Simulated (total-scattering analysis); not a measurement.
# Heating hcp Mg: what happens to the pair distribution function

448 atoms of hcp Mg were heated step by step at zero pressure. The method: classical molecular dynamics, MEAM Al-Si-Mg-Cu-Fe potential (Jelinek et al., Phys. Rev. B 85, 245102 (2012)). On the left stands the X-ray G(r) at four temperatures, each an average over 5.2 ps, on the right the mean square displacement along one direction.

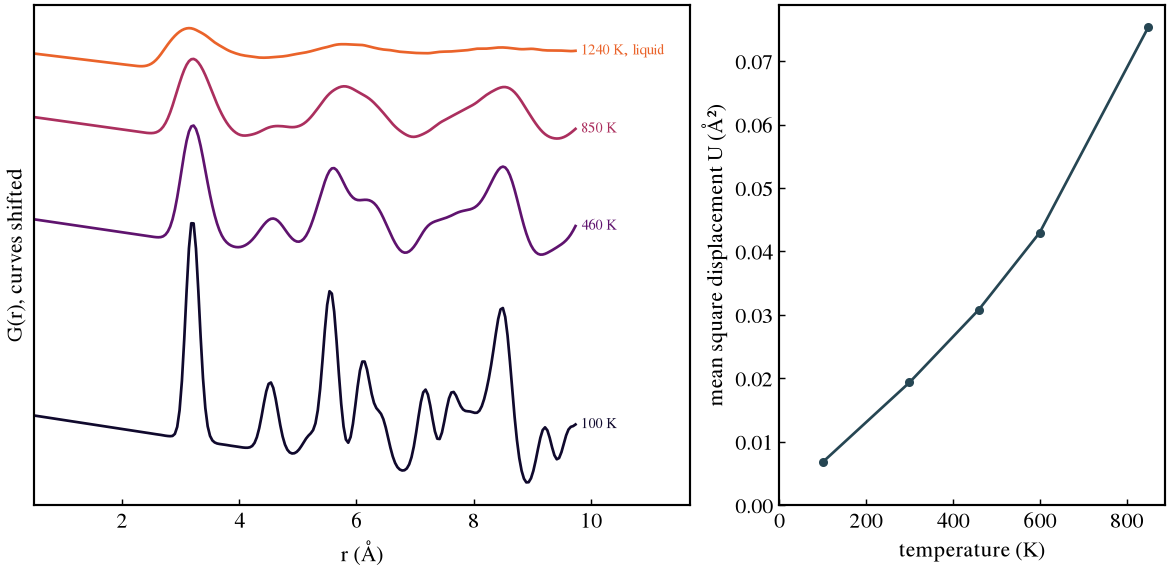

The peaks of G(r) are the distances between atoms; small ripples between them can come from the limited range of Q. Heating makes them wider and lower, since every atom swings further: U of Mg grows from 0.019 Å² at 300 K to 0.075 Å² at 850 K. Over that range T rises 2.8-fold and U 3.9-fold, more than in proportion, since the vibrations aren't quite harmonic. The motion is classical, so U goes to zero with the temperature; real atoms keep their zero-point motion. The crystal still holds at 850 K, and the run at 1240 K is liquid. A periodic crystal has no surface where melting could begin and overheats, so these runs only say that the potential's melting point lies below 1240 K.

Values given without a source come from calculations.

The run (LAMMPS, dynamics of 58010 steps in all, Mg, 448 atoms) took 3.3 min on 1 thread of Arm Neoverse V2, shared host.
